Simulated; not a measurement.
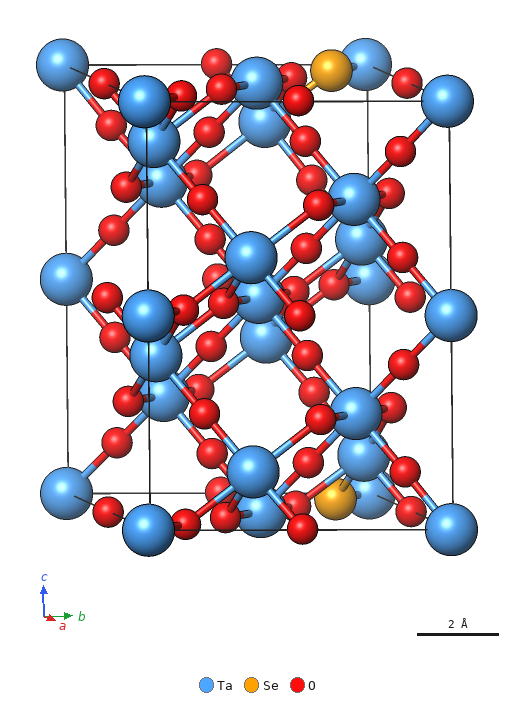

**Figure 1.** The structure as given in the input (ball-and-stick view of the cell of the calculation, seen slightly off an axis).

# Geometry relaxation, with input and output: Ta₁₆SeO₃₉ (part 1 of 3)

System: Ta₁₆SeO₃₉ (defect cell, 56 atoms in the cell).
Method: DFT PBE, scalar-relativistic, plane waves, PAW, spin-polarised.

The structure derives from an entry of the Crystallography Open Database.

What the program printed
```
settings of this run that can trade accuracy for cost: output.eigenvalues: false. Do not mix this run's numbers with those of runs without the same settings; the input reference describes each key
Engine: dft, x86_64-unknown-linux-gnu
Pseudopotentials: kind: paw
Pseudopotential: Ta, paw, valence charge 13, recommended cutoff 420 eV (normal), Ta.paw
Pseudopotential: Se, paw, valence charge 16, recommended cutoff 420 eV (normal), Se.paw
Pseudopotential: O, paw, valence charge 6, recommended cutoff 420 eV (normal), O.paw
Functional definition: PBE
  parameter kappa = 0.804
  parameter beta = 0.06672455060314922
  exchange = pbe_x(kappa = kappa, mu = beta*pi^2/3)
  correlation = pbe_c(beta = beta)
Crystal: 56 atoms, lattice volume = 712.681 Å³
Basis set: ecut = 420 eV, 13935 PW (Γ), exchange–correlation on 120×120×144 points (8 copies of the dense FFT grid, shifted against one another)
Bands: 287, of which v1, the nominal top of the filled ones, is band 229 counted from 1 (228 counted from 0)
Symmetry: 1 space group operations
Space group: P1 (ITA 1), of the structure as read, at distance tolerance 8.9e-5 Å
Magnetic group: BNS 1.1 (UNI 1), of the structure as read, at distance tolerance 8.9e-5 Å
k-points: 4
Non-local potential: Ta, projectors of the file, l = 0: 3, l = 1: 2, l = 2: 2, l = 3: 1
Non-local potential: Se, projectors of the file, l = 0: 2, l = 1: 2, l = 2: 3, l = 3: 1
Non-local potential: O, projectors of the file, l = 0: 2, l = 1: 2, l = 2: 1
PAW form: soft (Blöchl's): semilocal exchange-correlation on the pseudo side does not see the compensation charge
PAW one-centre angular grid: Ta, 590 points (default); XC on 64 Gauss nodes
PAW one-centre angular grid: Se, 590 points (default); XC on 64 Gauss nodes
PAW one-centre angular grid: O, 110 points (default); XC on 64 Gauss nodes
Initial density: superposition of atomic densities (chi_scale 0.1, normalization cell, long waves kept (reshape's long-wave potential 0.16 eV rms))
Starting moments: Σ|m| = 2.5 μB on 5 of 56 sites
Initial wavefunctions: pseudopotential atomic-orbital guess
Functional: x = pbe(κ = 0.804, μ = 0.2195149727645171), c = pbe(β = 0.06672455060314922)
SCF iter   1: F=—  HF=-186549.086060 eV  |F-HF|=—  |Δ(HF+E_count)|=         —  Δρ=4.23e-2 (↑4.17e-2 ↓4.23e-2)  dr2=5.12e1  dr2_m=2.93e-1  M=0.000 μB ∫|m|=0.689 μB  β_m=0.30  ethr=3.10e-3  ⟨swp⟩=6.1  Hψ=7706  notcnv=0  defer=219
Mixer restart at iter 1: flushing history
preconditioner: auto → Resta (q_TF=auto, 2.534 Å⁻¹)  ε∞=5.7  [insulator: Δε(μ)=0.260 eV  Ē_g=11.492 eV  σ=0.050 eV  W_gap=1.00  n_scr=192 (ndim 8)  ℏωp=24.9 eV  f_vac=0.013  D(μ)=0.01/eV (n_scr^D=0)  ε∞_Penn≈5.7]
spin=Collinear: Resta preconditioning applied to the charge; magnetization (m = ρ↑ − ρ↓) channel mixes plain (no charge-response kernel on spin).
SCF iter   2: F=—  HF=-186542.593152 eV  |F-HF|=—  |Δ(HF+E_count)|=    6.49e0  Δρ=2.58e-2 (↑2.48e-2 ↓2.58e-2)  dr2=1.72e1  dr2_m=1.58e-1  M=0.000 μB ∫|m|=0.584 μB  β_m=0.46  ethr=3.10e-3  ⟨swp⟩=2.0  Hψ=3792  notcnv=0  defer=417
SCF iter   3: F=—  HF=-186543.226419 eV  |F-HF|=—  |Δ(HF+E_count)|=   6.33e-1  Δρ=1.15e-2 (↑1.08e-2 ↓1.15e-2)  dr2=3.17e0  dr2_m=2.94e-2  M=0.000 μB ∫|m|=0.316 μB  β_m=0.62  ethr=3.10e-3  ⟨swp⟩=3.0  Hψ=3296  notcnv=0  defer=420
SCF iter   4: F=—  HF=-186543.832333 eV  |F-HF|=—  |Δ(HF+E_count)|=   6.06e-1  Δρ=3.10e-3 (↑3.10e-3 ↓2.92e-3)  dr2=2.80e-1  dr2_m=9.19e-4  M=0.000 μB ∫|m|=0.087 μB  β_m=0.68  ethr=6.92e-4  ⟨swp⟩=3.0  Hψ=4038  notcnv=0  defer=406
SCF iter   5: F=—  HF=-186543.884443 eV  |F-HF|=—  |Δ(HF+E_count)|=         —  Δρ=1.87e-3 (↑1.87e-3 ↓1.85e-3)  dr2=9.12e-2  dr2_m=2.91e-4  M=0.000 μB ∫|m|=0.034 μB  β_m=0.68  ethr=6.12e-5  ⟨swp⟩=2.0  Hψ=3651  notcnv=0  defer=406
SCF iter   6: F=—  HF=-186543.905821 eV  |F-HF|=—  |Δ(HF+E_count)|=   2.14e-2  Δρ=5.68e-4 (↑5.68e-4 ↓5.55e-4)  dr2=9.71e-3  dr2_m=3.47e-5  M=0.000 μB ∫|m|=0.012 μB  β_m=0.79  ethr=1.99e-5  ⟨swp⟩=2.5  Hψ=3672  notcnv=0  defer=398
SCF iter   7: F=—  HF=-186543.917314 eV  |F-HF|=—  |Δ(HF+E_count)|=   1.15e-2  Δρ=4.76e-4 (↑4.57e-4 ↓4.76e-4)  dr2=5.86e-3  dr2_m=5.11e-6  M=0.000 μB ∫|m|=0.005 μB  β_m=0.75  ethr=2.12e-6  ⟨swp⟩=2.0  Hψ=3558  notcnv=0  defer=398
SCF iter   8: F=—  HF=-186543.919540 eV  |F-HF|=—  |Δ(HF+E_count)|=   2.23e-3  Δρ=1.53e-4 (↑1.53e-4 ↓1.50e-4)  dr2=6.87e-4  dr2_m=2.05e-7  M=0.000 μB ∫|m|=0.001 μB  β_m=0.76  ethr=1.28e-6  ⟨swp⟩=2.0  Hψ=3568  notcnv=0  defer=398
SCF iter   9: F=—  HF=-186543.919810 eV  |F-HF|=—  |Δ(HF+E_count)|=   2.70e-4  Δρ=8.14e-5 (↑8.14e-5 ↓7.94e-5)  dr2=1.61e-4  dr2_m=1.10e-7  M=-0.000 μB ∫|m|=0.001 μB  β_m=0.72  ethr=1.50e-7  ⟨swp⟩=2.5  Hψ=3706  notcnv=0  defer=388
SCF iter  10: F=—  HF=-186543.919872 eV  |F-HF|=—  |Δ(HF+E_count)|=   6.23e-5  Δρ=2.41e-5 (↑2.39e-5 ↓2.41e-5)  dr2=1.87e-5  dr2_m=3.20e-8  M=-0.000 μB ∫|m|=0.000 μB  β_m=0.81  ethr=3.52e-8  ⟨swp⟩=2.0  Hψ=3576  notcnv=0  defer=388
SCF iter  11: F=-186543.919886 eV  HF=-186543.919894 eV  |F-HF|=7.89e-6  |Δ(HF+E_count)|=   2.17e-5  Δρ=2.17e-5 (↑2.16e-5 ↓2.17e-5)  dr2=1.29e-5  dr2_m=5.87e-9  M=-0.000 μB ∫|m|=0.000 μB  ethr=4.08e-9  ⟨swp⟩=1.0  Hψ=6248  notcnv=0
WARN: the starting moments were not kept: the SCF closed with an absolute magnetisation of 1.9e-4 μB, where they sum to 2.5 μB in size (5 sites). That is at most 0.1 of that sum. Measured as dr2_m measures the in/out step, that magnetisation stands 1.6e-9 eV from none, at or under the dr2_threshold of 6.3e-5 eV: it is no larger than a step whose dr2_m would equal this threshold. The system may hold no moment; this SCF shows only that its start led to no more than that. To try another start: raise the starting moments (crystal.atoms[].spin, magnetization.per_species, magnetization.initial_magnetization, or on a non-collinear deck that types none of these the spinor_matrix: blocks that start its atoms; where the total moment is fixed, keep their sum and leave initial_magnetization as it is; typed ones take the place of any that the run laid by itself, positive ones on a crystal's lanthanoids without a Hubbard term where scf.initial_density.shell_occupations: [] is typed) or, if the notice of its spin-set hold's release reads "site moments contracting" or "site moments show no strong build", lengthen the hold (scf.mixing.spin_hold: { on: { confirm: 4 } }). Each may lead to a state that holds a moment. A second SCF, from the converged charge density, with the starting moments and any scf.initial_density.shell_occupations laid on it anew, would have followed, and was not run: the deck does not ask for one (magnetization.retry_lost_moments is false, the default). To let it run, set magnetization.retry_lost_moments: true and run the deck again, where that key's refused combinations let it; where memory then withholds it, that run's warning says so.
SCF 1 converged in 11 iterations: F = -186543.919886 eV  dr2 = 1.29e-5
  greatest PAW one-centre occupation: 1.000 electrons in one spin orbital (limit 2), on the Se atom at site 16 (counted from 0), in its partial waves of l = 2
relax step   1: F+E_penalty+E_count = -186543.91988589 eV  Δ(F+E_penalty+E_count) = +0.000e0 eV  max|allowed force component| = 2.199e1 eV/Å  Δτ_max = 0.0000 Å  (11 SCF iters, dr2 threshold 6.25e-5 eV, accepted)
Initial density: handed on by an earlier stage of this run
Starting moments: Σ|m| = 2.5 μB on 5 of 56 sites; this step starts from the density that it was given
Initial wavefunctions: those handed on with the density
iter 1 solved again at ethr=1.22e-4 eV; its pass at ethr=3.10e-3 eV (dr2=5.58e-1 eV) is discarded
SCF iter   1: F=—  HF=-186549.094427 eV  |F-HF|=—  |Δ(HF+E_count)|=         —  Δρ=6.51e-3 (↑5.91e-3 ↓6.51e-3)  dr2=5.58e-1  dr2_m=3.58e-2  M=-0.000 μB ∫|m|=0.055 μB  β_m=0.30  ethr=1.22e-4  ⟨swp⟩=1.0  Hψ=9216  notcnv=0  defer=368
preconditioner: auto → Resta (q_TF=auto, 2.534 Å⁻¹)  ε∞=6.2  [insulator: Δε(μ)=0.252 eV  Ē_g=10.893 eV  σ=0.050 eV  W_gap=1.00  n_scr=192 (ndim 8)  ℏωp=24.9 eV  f_vac=0.093  D(μ)=0.03/eV (n_scr^D=0)  ε∞_Penn≈6.2]
spin=Collinear: Resta preconditioning applied to the charge; magnetization (m = ρ↑ − ρ↓) channel mixes plain (no charge-response kernel on spin).
SCF iter   2: F=—  HF=-186549.183507 eV  |F-HF|=—  |Δ(HF+E_count)|=   8.91e-2  Δρ=4.42e-3 (↑3.97e-3 ↓4.42e-3)  dr2=2.35e-1  dr2_m=1.84e-2  M=-0.000 μB ∫|m|=0.041 μB  β_m=0.55  ethr=1.22e-4  ⟨swp⟩=2.0  Hψ=3654  notcnv=0  defer=384
SCF iter   3: F=—  HF=-186549.334946 eV  |F-HF|=—  |Δ(HF+E_count)|=   1.51e-1  Δρ=1.15e-3 (↑1.08e-3 ↓1.15e-3)  dr2=2.62e-2  dr2_m=8.17e-4  M=-0.000 μB ∫|m|=0.012 μB  β_m=0.57  ethr=5.13e-5  ⟨swp⟩=2.0  Hψ=4078  notcnv=0  defer=392
SCF iter   4: F=—  HF=-186549.344449 eV  |F-HF|=—  |Δ(HF+E_count)|=   9.50e-3  Δρ=2.97e-4 (↑2.97e-4 ↓2.90e-4)  dr2=4.04e-3  dr2_m=1.19e-5  M=-0.000 μB ∫|m|=0.003 μB  β_m=0.74  ethr=5.72e-6  ⟨swp⟩=2.0  Hψ=3722  notcnv=0  defer=392
SCF iter   5: F=—  HF=-186549.344346 eV  |F-HF|=—  |Δ(HF+E_count)|=   1.03e-4  Δρ=1.59e-4 (↑1.59e-4 ↓1.58e-4)  dr2=6.29e-4  dr2_m=3.25e-7  M=0.000 μB ∫|m|=0.001 μB  β_m=0.68  ethr=8.82e-7  ⟨swp⟩=2.0  Hψ=3998  notcnv=0  defer=392
SCF iter   6: F=—  HF=-186549.344317 eV  |F-HF|=—  |Δ(HF+E_count)|=   2.85e-5  Δρ=6.04e-5 (↑6.04e-5 ↓6.01e-5)  dr2=1.32e-4  dr2_m=6.30e-8  M=0.000 μB ∫|m|=0.000 μB  β_m=0.74  ethr=1.37e-7  ⟨swp⟩=2.4  Hψ=4336  notcnv=0  defer=389
SCF iter   7: F=-186549.344377 eV  HF=-186549.344393 eV  |F-HF|=1.61e-5  |Δ(HF+E_count)|=   7.59e-5  Δρ=2.84e-5 (↑2.83e-5 ↓2.84e-5)  dr2=4.02e-5  dr2_m=4.57e-9  M=0.000 μB ∫|m|=0.000 μB  ethr=2.18e-8  ⟨swp⟩=2.0  Hψ=6328  notcnv=0
the starting moments were not kept: the SCF closed with an absolute magnetisation of 1.2e-4 μB, where they sum to 2.5 μB in size (5 sites). That is at most 0.1 of that sum. Measured as dr2_m measures the in/out step, that magnetisation stands 7.4e-10 eV from none, at or under the dr2_threshold of 1.0e-4 eV: it is no larger than a step whose dr2_m would equal this threshold.
SCF 2 converged in 7 iterations: F = -186549.344377 eV  dr2 = 4.02e-5
relax step   2: F+E_penalty+E_count = -186549.34437693 eV  Δ(F+E_penalty+E_count) = -5.424e0 eV  max|allowed force component| = 5.145e0 eV/Å  Δτ_max = 0.1948 Å  (7 SCF iters, dr2 threshold 1.00e-4 eV, accepted)
[... from here on the SCF iterations and repeated set-up lines of each step are left out, up to the last step ...]
SCF 3 converged in 8 iterations: F = -186552.475971 eV  dr2 = 8.61e-5
relax step   3: F+E_penalty+E_count = -186552.47597142 eV  Δ(F+E_penalty+E_count) = -3.132e0 eV  max|allowed force component| = 2.982e0 eV/Å  Δτ_max = 0.2000 Å  (8 SCF iters, dr2 threshold 1.00e-4 eV, accepted)
SCF 4 converged in 8 iterations: F = -186554.804695 eV  dr2 = 7.19e-5
relax step   4: F+E_penalty+E_count = -186554.80469478 eV  Δ(F+E_penalty+E_count) = -2.329e0 eV  max|allowed force component| = 2.529e0 eV/Å  Δτ_max = 0.1950 Å  (8 SCF iters, dr2 threshold 1.00e-4 eV, accepted)
SCF 5 converged in 8 iterations: F = -186557.159098 eV  dr2 = 7.60e-5
relax step   5: F+E_penalty+E_count = -186557.15909813 eV  Δ(F+E_penalty+E_count) = -2.354e0 eV  max|allowed force component| = 2.567e0 eV/Å  Δτ_max = 0.2000 Å  (8 SCF iters, dr2 threshold 1.00e-4 eV, accepted)
SCF 6 converged in 8 iterations: F = -186559.739324 eV  dr2 = 5.85e-5
relax step   6: F+E_penalty+E_count = -186559.73932358 eV  Δ(F+E_penalty+E_count) = -2.580e0 eV  max|allowed force component| = 3.793e0 eV/Å  Δτ_max = 0.1949 Å  (8 SCF iters, dr2 threshold 1.00e-4 eV, accepted)
SCF 7 converged in 7 iterations: F = -186562.248624 eV  dr2 = 4.25e-5
relax step   7: F+E_penalty+E_count = -186562.24862397 eV  Δ(F+E_penalty+E_count) = -2.509e0 eV  max|allowed force component| = 3.406e0 eV/Å  Δτ_max = 0.2000 Å  (7 SCF iters, dr2 threshold 1.00e-4 eV, accepted)
SCF 8 converged in 7 iterations: F = -186564.051636 eV  dr2 = 5.78e-5
relax step   8: F+E_penalty+E_count = -186564.05163631 eV  Δ(F+E_penalty+E_count) = -1.803e0 eV  max|allowed force component| = 1.629e0 eV/Å  Δτ_max = 0.1959 Å  (7 SCF iters, dr2 threshold 1.00e-4 eV, accepted)
SCF 9 converged in 7 iterations: F = -186565.160597 eV  dr2 = 2.94e-5
relax step   9: F+E_penalty+E_count = -186565.16059665 eV  Δ(F+E_penalty+E_count) = -1.109e0 eV  max|allowed force component| = 1.224e0 eV/Å  Δτ_max = 0.2000 Å  (7 SCF iters, dr2 threshold 1.00e-4 eV, accepted)
SCF 10 converged in 7 iterations: F = -186566.133269 eV  dr2 = 3.79e-5
relax step  10: F+E_penalty+E_count = -186566.13326876 eV  Δ(F+E_penalty+E_count) = -9.727e-1 eV  max|allowed force component| = 1.182e0 eV/Å  Δτ_max = 0.1945 Å  (7 SCF iters, dr2 threshold 1.00e-4 eV, accepted)
SCF 11 converged in 7 iterations: F = -186566.859331 eV  dr2 = 2.04e-5
relax step  11: F+E_penalty+E_count = -186566.85933110 eV  Δ(F+E_penalty+E_count) = -7.261e-1 eV  max|allowed force component| = 7.526e-1 eV/Å  Δτ_max = 0.2000 Å  (7 SCF iters, dr2 threshold 1.00e-4 eV, accepted)
SCF 12 converged in 6 iterations: F = -186567.327442 eV  dr2 = 9.41e-5
relax step  12: F+E_penalty+E_count = -186567.32744242 eV  Δ(F+E_penalty+E_count) = -4.681e-1 eV  max|allowed force component| = 6.097e-1 eV/Å  Δτ_max = 0.1934 Å  (6 SCF iters, dr2 threshold 1.00e-4 eV, accepted)
SCF 13 converged in 6 iterations: F = -186567.622745 eV  dr2 = 5.07e-5
relax step  13: F+E_penalty+E_count = -186567.62274524 eV  Δ(F+E_penalty+E_count) = -2.953e-1 eV  max|allowed force component| = 5.488e-1 eV/Å  Δτ_max = 0.2000 Å  (6 SCF iters, dr2 threshold 1.00e-4 eV, accepted)
SCF 14 converged in 6 iterations: F = -186567.901313 eV  dr2 = 4.19e-5
relax step  14: F+E_penalty+E_count = -186567.90131309 eV  Δ(F+E_penalty+E_count) = -2.786e-1 eV  max|allowed force component| = 4.576e-1 eV/Å  Δτ_max = 0.1959 Å  (6 SCF iters, dr2 threshold 1.00e-4 eV, accepted)
SCF 15 converged in 6 iterations: F = -186568.195468 eV  dr2 = 5.68e-5
relax step  15: F+E_penalty+E_count = -186568.19546807 eV  Δ(F+E_penalty+E_count) = -2.942e-1 eV  max|allowed force component| = 5.145e-1 eV/Å  Δτ_max = 0.2000 Å  (6 SCF iters, dr2 threshold 1.00e-4 eV, accepted)
SCF 16 converged in 7 iterations: F = -186568.401478 eV  dr2 = 2.13e-5
relax step  16: F+E_penalty+E_count = -186568.40147799 eV  Δ(F+E_penalty+E_count) = -2.060e-1 eV  max|allowed force component| = 5.546e-1 eV/Å  Δτ_max = 0.1958 Å  (7 SCF iters, dr2 threshold 1.00e-4 eV, accepted)
SCF 17 converged in 6 iterations: F = -186568.569314 eV  dr2 = 7.08e-5
relax step  17: F+E_penalty+E_count = -186568.56931438 eV  Δ(F+E_penalty+E_count) = -1.678e-1 eV  max|allowed force component| = 2.476e-1 eV/Å  Δτ_max = 0.2000 Å  (6 SCF iters, dr2 threshold 1.00e-4 eV, accepted)
SCF 18 converged in 9 iterations: F = -186568.605866 eV  dr2 = 1.89e-6
relax step  18: F+E_penalty+E_count = -186568.60586570 eV  Δ(F+E_penalty+E_count) = -3.655e-2 eV  max|allowed force component| = 2.944e-1 eV/Å  Δτ_max = 0.1802 Å  (9 SCF iters, dr2 threshold 1.22e-5 eV, accepted)
SCF 19 converged in 7 iterations: F = -186568.632928 eV  dr2 = 8.37e-6
relax step  19: F+E_penalty+E_count = -186568.63292795 eV  Δ(F+E_penalty+E_count) = -2.706e-2 eV  max|allowed force component| = 2.455e-1 eV/Å  Δτ_max = 0.0821 Å  (7 SCF iters, dr2 threshold 1.73e-5 eV, accepted)
SCF 20 converged in 6 iterations: F = -186568.646051 eV  dr2 = 1.23e-5
relax step  20: F+E_penalty+E_count = -186568.64605074 eV  Δ(F+E_penalty+E_count) = -1.312e-2 eV  max|allowed force component| = 2.554e-1 eV/Å  Δτ_max = 0.0987 Å  (6 SCF iters, dr2 threshold 4.19e-5 eV, accepted)
SCF 21 converged in 5 iterations: F = -186568.656746 eV  dr2 = 4.32e-5
relax step  21: F+E_penalty+E_count = -186568.65674579 eV  Δ(F+E_penalty+E_count) = -1.070e-2 eV  max|allowed force component| = 1.226e-1 eV/Å  Δτ_max = 0.0502 Å  (5 SCF iters, dr2 threshold 4.53e-5 eV, accepted)
SCF 22 converged in 7 iterations: F = -186568.656864 eV  dr2 = 7.29e-7
relax step  22: F+E_penalty+E_count = -186568.65686352 eV  Δ(F+E_penalty+E_count) = -1.177e-4 eV  max|allowed force component| = 1.321e-1 eV/Å  Δτ_max = 0.0295 Å  (7 SCF iters, dr2 threshold 3.46e-6 eV, accepted)
SCF 23 converged in 6 iterations: F = -186568.660441 eV  dr2 = 1.31e-6
relax step  23: F+E_penalty+E_count = -186568.66044058 eV  Δ(F+E_penalty+E_count) = -3.577e-3 eV  max|allowed force component| = 7.505e-2 eV/Å  Δτ_max = 0.0166 Å  (6 SCF iters, dr2 threshold 4.02e-6 eV, accepted)
```

Timing: the run behind this (56 atoms in its input) took 3.3 min (wall time) on 8 threads of Intel Xeon 6975P-C (Granite Rapids), with a peak memory of 6 GiB. Command: `dft run input.yaml --threads 8 --pin off --max-ram 16384MiB --backend cpu --events-out ev --progress --plain --runs-dir out`. The host was shared, and the program was a development build.
